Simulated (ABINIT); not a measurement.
InRh: optical-spectrum calculation (part 1 of 2)

InRh (Pm-3m, 2 atoms in the cell), computed with Kohn-Sham DFT of a periodic cell, LDA, PseudoDojo NC SR LDA v0.4.1 standard, no spin polarisation (ABINIT 10.8.3).

The structure derives from an entry of the Crystallography Open Database.

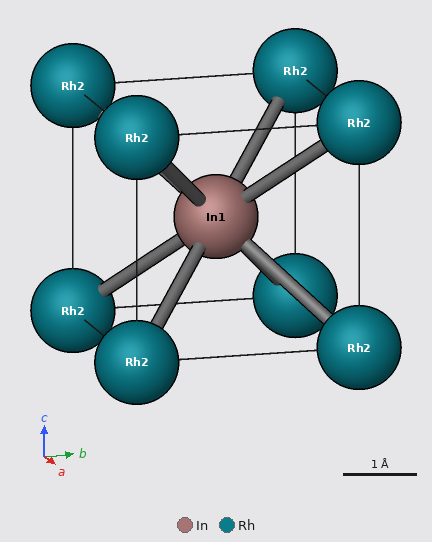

**Figure 1.** The input geometry (ball-and-stick view of the cell of the calculation, seen slightly off an axis; atoms are numbered from 1 in the order of the input). Near neighbours in the crystal (not all of them lie inside the picture): In has 8 Rh at 2.77 Å; Rh has 8 In at 2.77 Å.

**The input**
```
# Datasets
ndtset 3

# Pseudopotentials
pp_dirpath "./"
pseudos "In.upf, Rh.upf"

# Structure
acell 3*1.0
rprim
     6.0395646943     0.0000000000     0.0000000000
     0.0000000000     6.0395646943     0.0000000000
     0.0000000000     0.0000000000     6.0395646943
ntypat 2
znucl 49 45
natom 2
typat 1 2
xred
            1/2            1/2            1/2
            0.0            0.0            0.0

# Plane-wave basis
ecut 40.0

# k points
ngkpt 12 12 12
nshiftk 1
shiftk 0.5 0.5 0.5
istwfk *1

# Exchange and correlation
ixc 7

# Bands and occupations
occopt 6
tsmear 0.00367493

# SCF cycle
nstep 80

# Output
iomode 3
prteig 0
prtebands 0

# Dataset 1: ground state
nband1 19
tolvrs1 1.0e-12
prtden1 1
prtwf1 0
kptopt1 1

# Dataset 2: empty bands at fixed density
iscf2 -3
getden2 1
nband2 25
nbdbuf2 4
tolwfr2 1.0e-12
nstep2 120
prtden2 0
kptopt2 1

# Dataset 3: wave functions and velocity matrix elements in the full zone
optdriver3 8
wfk_task3 "wfk_optics_fullbz"
getwfk3 2
nband3 21
kptopt3 1
prtevk3 1
inclvkb3 2
```

**File optic.abi**
```
&FILES
 ddkfile_1 = 'runo_DS3_1_EVK.nc',
 ddkfile_2 = 'runo_DS3_2_EVK.nc',
 ddkfile_3 = 'runo_DS3_3_EVK.nc',
 wfkfile = 'runo_DS3_WFK.nc'
/
&PARAMETERS
 broadening = 0.001837,
 domega = 0.002,
 maxomega = 0.8,
 scissor = 0.000000,
 tolerance = 0.002
/
&COMPUTATIONS
 num_lin_comp = 1,
 lin_comp = 11,
 num_nonlin_comp = 0
/
```

Run on 1 thread of Intel Xeon @ 2.50GHz (Skylake/Cascade Lake), 32 GiB of memory available, shared host.

Launched with:
```bash
abinit run.abi > log 2>&1
optic optic.abi > optic.log 2>&1
```

**The program's output**
```
.Version 10.8.3 of ABINIT
 DATASET    1 : space group Pm -3 m (#221); Bravais cP (primitive cubic)
================================================================================
 Values of the parameters that define the memory need for DATASET  1.
     intxc =       0    ionmov =       0      iscf =       7    lmnmax =       6
     lnmax =       6     mgfft =      36  mpssoang =       3    mqgrid =    3001
     natom =       2  nloc_mem =       1    nspden =       1   nspinor =       1
    nsppol =       1      nsym =      48    n1xccc =    2501    ntypat =       2
    occopt =       6   xclevel =       1
       mpw =        2676          nfft =       46656          nkpt =          56
================================================================================
================================================================================

 DATASET    2 : space group Pm -3 m (#221); Bravais cP (primitive cubic)
================================================================================
 Values of the parameters that define the memory need for DATASET  2.
     intxc =       0    ionmov =       0      iscf =      -3    lmnmax =       6
     lnmax =       6     mgfft =      36  mpssoang =       3    mqgrid =    3001
     natom =       2  nloc_mem =       1    nspden =       1   nspinor =       1
    nsppol =       1      nsym =      48    n1xccc =    2501    ntypat =       2
    occopt =       6   xclevel =       1
       mpw =        2676          nfft =       46656          nkpt =          56
================================================================================
================================================================================

 DATASET    3 : space group Pm -3 m (#221); Bravais cP (primitive cubic)
================================================================================
 Values of the parameters that define the memory need for DATASET  3.
     intxc =       0    ionmov =       0      iscf =       7    lmnmax =       6
     lnmax =       6     mgfft =      36  mpssoang =       3    mqgrid =    3001
     natom =       2  nloc_mem =       1    nspden =       1   nspinor =       1
    nsppol =       1      nsym =      48    n1xccc =    2501    ntypat =       2
    occopt =       6   xclevel =       1
       mpw =        2676          nfft =       46656          nkpt =          56
================================================================================
================================================================================

--------------------------------------------------------------------------------
------------- Echo of variables that govern the present computation ------------
--------------------------------------------------------------------------------
 -outvars: echo values of preprocessed input variables --------
            acell      1.0000000000E+00  1.0000000000E+00  1.0000000000E+00 Bohr
              amu      1.14820000E+02  1.02905500E+02
             ecut      4.00000000E+01 Hartree
           getden1          0
           getden2          1
           getden3          0
           getwfk1          0
           getwfk2          0
           getwfk3          2
             iscf1          7
             iscf2         -3
             iscf3          7
              ixc           7
           jdtset        1    2    3
                       outvar_i_n : Printing only first  50 k-points.
         kptrlatt       12    0    0      0   12    0      0    0   12
          kptrlen      7.24747763E+01
            natom           2
            nband1         19
            nband2         25
            nband3         21
           nbdbuf1          0
           nbdbuf2          4
           nbdbuf3          0
           ndtset           3
            ngfft          36      36      36
             nkpt          56
            nstep1         80
            nstep2        120
            nstep3         80
             nsym          48
           ntypat           2
                       prtocc : prtvol=0, do not print more k-points.
                       prtocc : prtvol=0, do not print more k-points.
                       prtocc : prtvol=0, do not print more k-points.
           occopt           6
        optdriver1          0
        optdriver2          0
        optdriver3          8
           prtden1          1
           prtden2          0
           prtden3          1
        prtebands           0
           prteig           0
           prtevk1          0
           prtevk2          0
           prtevk3          1
            prtwf1          0
            prtwf2          1
            prtwf3          1
            rprim      6.0395646943E+00  0.0000000000E+00  0.0000000000E+00
                       0.0000000000E+00  6.0395646943E+00  0.0000000000E+00
                       0.0000000000E+00  0.0000000000E+00  6.0395646943E+00
           shiftk      5.00000000E-01  5.00000000E-01  5.00000000E-01
          spgroup         221
           tolvrs1     1.00000000E-12
           tolvrs2     0.00000000E+00
           tolvrs3     0.00000000E+00
           tolwfr1     0.00000000E+00
           tolwfr2     1.00000000E-12
           tolwfr3     0.00000000E+00
           tsmear      3.67493000E-03 Hartree
            typat      1  2
         wfk_task1          0
         wfk_task2          0
         wfk_task3          7
                       outvars : Printing only first  50 k-points.
           xangst      1.5979999989E+00  1.5979999989E+00  1.5979999989E+00
                       0.0000000000E+00  0.0000000000E+00  0.0000000000E+00
            xcart      3.0197823472E+00  3.0197823472E+00  3.0197823472E+00
                       0.0000000000E+00  0.0000000000E+00  0.0000000000E+00
             xred      5.0000000000E-01  5.0000000000E-01  5.0000000000E-01
                       0.0000000000E+00  0.0000000000E+00  0.0000000000E+00
            znucl       49.00000   45.00000

================================================================================

 chkinp: Checking input parameters for consistency, jdtset=   1.

 chkinp: Checking input parameters for consistency, jdtset=   2.

 chkinp: Checking input parameters for consistency, jdtset=   3.

================================================================================
== DATASET  1 ==================================================================

--- !DatasetInfo
iteration_state: {dtset: 1, }
dimensions: {natom: 2, nkpt: 56, mband: 19, nsppol: 1, nspinor: 1, nspden: 1, mpw: 2676, }
cutoff_energies: {ecut:  40.0, pawecutdg:  -1.0, }
electrons: {nelect:   3.00000000E+01, charge:   0.00000000E+00, occopt:   6.00000000E+00, tsmear:   3.67493000E-03, }
meta: {optdriver: 0, ionmov: 0, optcell: 0, iscf: 7, paral_kgb: 0, }
...

 Exchange-correlation functional for the present dataset will be:
  LDA: Perdew-Wang 92 LSD fit to Ceperley-Alder data - ixc=7
  J.P.Perdew and Y.Wang, PRB 45, 13244 (1992)

 Real(R)+Recip(G) space primitive vectors, cartesian coordinates (Bohr,Bohr^-1):
 R(1)=  6.0395647  0.0000000  0.0000000  G(1)=  0.1655748  0.0000000  0.0000000
 R(2)=  0.0000000  6.0395647  0.0000000  G(2)=  0.0000000  0.1655748  0.0000000
 R(3)=  0.0000000  0.0000000  6.0395647  G(3)=  0.0000000  0.0000000  0.1655748
 Unit cell volume ucvol=  2.2030123E+02 bohr^3
 Angles (23,13,12)=  9.00000000E+01  9.00000000E+01  9.00000000E+01 degrees

 getcut: wavevector=  0.0000  0.0000  0.0000  ngfft=  36  36  36
         ecut(hartree)=     40.000   => boxcut(ratio)=   2.09364

--- Pseudopotential description ------------------------------------------------
- pspini: atom type   1  psp file is ./In.upf
  49.00000  13.00000  180309                  znucl, zion, pspdat
12 -1012 2 -1 1894                            pspcod,pspxc,lmax,lloc,mmax
     nproj     2     2     2

- pspini: atom type   2  psp file is ./Rh.upf
  45.00000  17.00000  180309                  znucl, zion, pspdat
12 -1012 2 -1 1530                            pspcod,pspxc,lmax,lloc,mmax
     nproj     2     2     2

   1.40507161E+03                                ecore*ucvol(ha*bohr**3)
--------------------------------------------------------------------------------

================================================================================

--- !BeginCycle
iteration_state: {dtset: 1, }
solver: {iscf: 7, nstep: 80, nline: 4, wfoptalg: 0, }
tolerances: {tolvrs: 1.00E-12, }
...

     iter   Etot(hartree)      deltaE(h)  residm     vres2
 ETOT  1  -183.33515056789    -1.833E+02 3.675E-01 1.186E+02
 ETOT  2  -183.38205794870    -4.691E-02 2.697E-02 9.722E+02
 ETOT  3  -183.59235453178    -2.103E-01 5.840E-03 5.011E+01
 ETOT  4  -183.60275332901    -1.040E-02 2.132E-03 1.100E+00
 ETOT  5  -183.60295950390    -2.062E-04 1.556E-03 4.080E-03
 ETOT  6  -183.60295902223     4.817E-07 1.391E-03 6.198E-03
 ETOT  7  -183.60296026725    -1.245E-06 7.383E-04 2.073E-05
 ETOT  8  -183.60296027161    -4.360E-09 1.008E-03 1.042E-06
 ETOT  9  -183.60296027182    -2.098E-10 1.565E-03 1.210E-09
 ETOT 10  -183.60296027181     4.320E-12 1.579E-03 1.702E-12
 ETOT 11  -183.60296027181     4.832E-13 1.544E-03 1.993E-13

 At SCF step   11       vres2   =  1.99E-13 < tolvrs=  1.00E-12 =>converged.

 Cartesian components of stress tensor (hartree/bohr^3)
  sigma(1 1)=  2.14127885E-04  sigma(3 2)=  0.00000000E+00
  sigma(2 2)=  2.14127885E-04  sigma(3 1)=  0.00000000E+00
  sigma(3 3)=  2.14127885E-04  sigma(2 1)=  0.00000000E+00
```

Cost: the ABINIT run behind this (2 atoms in its input) needed 7 min of wall time on one thread of Intel Xeon Platinum 8259CL (Skylake/Cascade Lake). The machine was shared with other jobs, which can slow a run.
